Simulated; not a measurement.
# Electron–phonon coupling of Pb on finer and finer meshes

Lead (Pb), cubic, space group Fm3̄m (No. 225), with a = 5.031 Å. Computed with PBE. λ is the coupling constant of electrons and phonons, and the mesh of the coupling is the one on which the scattering of electrons was summed.

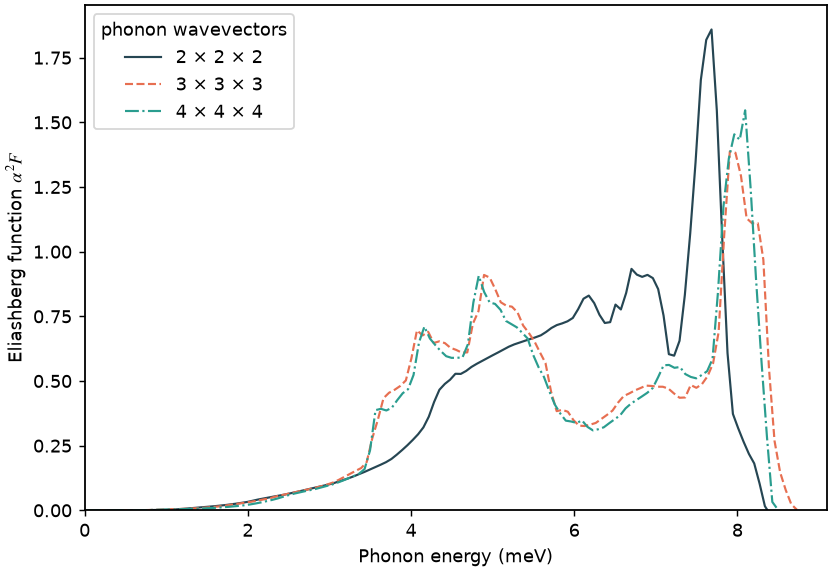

| phonon wavevectors | k-points | mesh of the coupling | λ | resistivity at 300 K (μΩ cm) |
| --- | --- | --- | --- | --- |
| 2 × 2 × 2 | 8 × 8 × 8 | 12 × 12 × 12 | 1.158 | 13.2 |
| 3 × 3 × 3 | 9 × 9 × 9 | 16 × 16 × 16 | 1.174 | 13.8 |
| 4 × 4 × 4 | 12 × 12 × 12 | 20 × 20 × 20 | 1.122 | 13.4 |

From the coarsest to the finest set of meshes λ goes from 1.158 to 1.122; the last step changes it by 4.4 %. The meshes of electrons and phonons grow together, so the change belongs to both. Halving the mesh of the coupling within the last run changes λ by 4 %, so it is settled no better than that. How far the last value still is from that of endlessly fine meshes can't be read off these runs.

Spin–orbit coupling is left out; with Pb in the crystal it can change these values noticeably.

Wall times of the underlying runs (DFPT phonons and electron-phonon coupling, PBE, Pb, 1 atom, cutoff 420 eV), all on 4 threads of Arm Neoverse V1, shared host:

| k-mesh | q-mesh | dense mesh | wall time |
| --- | --- | --- | --- |
| 8×8×8 | 2×2×2 | 12×12×12 | 23 s |
| 9×9×9 | 3×3×3 | 16×16×16 | 74 s |
| 12×12×12 | 4×4×4 | 20×20×20 | 3.7 min |
